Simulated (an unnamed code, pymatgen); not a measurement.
# Which functional gets the lattice constants of BaZrO₃ right?

BaZrO₃ in the cubic space group Pm3̄m; a = 4.191 Å, as measured (Journal of Solid State Chemistry 175, 170 (2003)). The cell and the atoms were relaxed at zero pressure with eight functionals in the unnamed code.

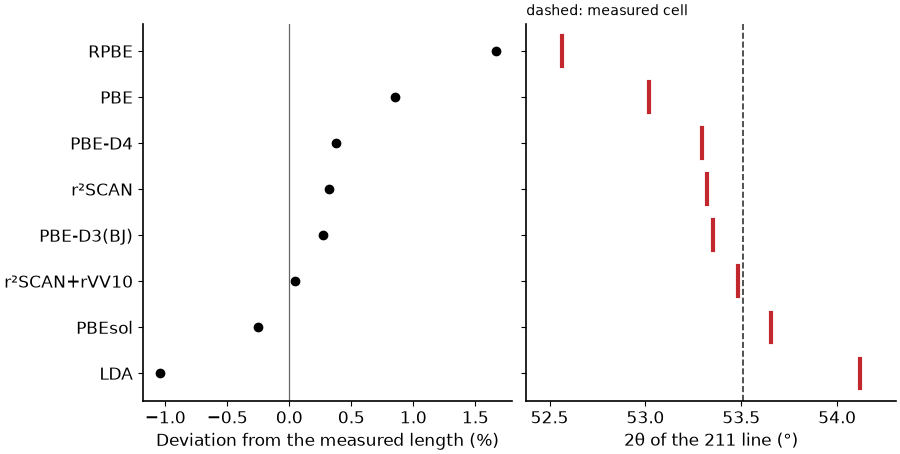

r²SCAN+rVV10 comes closest to the measured volume (+0.1 %); LDA gives the smallest cell (−3.1 %) and RPBE the largest (+5.1 %). LDA, PBEsol and PBE follow in their usual order: LDA binds most strongly, PBE least. The dispersion correction in PBE-D3(BJ) makes the cell's volume 1.7 % smaller than with PBE alone. In a powder pattern that matters: with Cu Kα₁ radiation (1.5406 Å) the (211) line stands at 53.51° for the measured cell and between 52.57° and 54.12° for the computed ones, a smaller cell giving the larger angle. The computed cells leave out thermal expansion and zero-point motion, which usually make a real cell slightly larger; the temperature of the measurement isn't recorded.

```
  functional  a (Å)  volume (%)
    measured  4.191            
         LDA  4.148        −3.1
      PBEsol  4.181        −0.8
r²SCAN+rVV10  4.193        +0.1
  PBE-D3(BJ)  4.203        +0.8
      r²SCAN  4.205        +1.0
      PBE-D4  4.207        +1.1
         PBE  4.227        +2.6
        RPBE  4.261        +5.1
```

Wall times of the underlying runs (BaZrO3), all on 4 threads of Arm Neoverse V2, shared host:

| program | run | level | atoms | k-mesh | cutoff | wall time |
| --- | --- | --- | --- | --- | --- | --- |
| pymatgen | X-ray powder pattern | – | – | – | – | 1.4 s |
| unnamed code | cell relaxation | PBE | 5 | 6×6×6 | 420 eV | 4.6 s |
| unnamed code | cell relaxation | LDA | 5 | 6×6×6 | 420 eV | 3.3 s |
| unnamed code | cell relaxation | PBEsol | 5 | 6×6×6 | 420 eV | 3.1 s |
| unnamed code | cell relaxation | PBE-D3(BJ) | 5 | 6×6×6 | 420 eV | 2.1 s |
| unnamed code | cell relaxation | PBE-D4 | 5 | 6×6×6 | 420 eV | 3.6 s |
| unnamed code | cell relaxation | RPBE | 5 | 6×6×6 | 420 eV | 3.7 s |
| unnamed code | cell relaxation | r2SCAN | 5 | 6×6×6 | 500 eV | 4.6 s |
| unnamed code | cell relaxation | r2SCAN+rVV10 | 5 | 6×6×6 | 500 eV | 6.8 s |
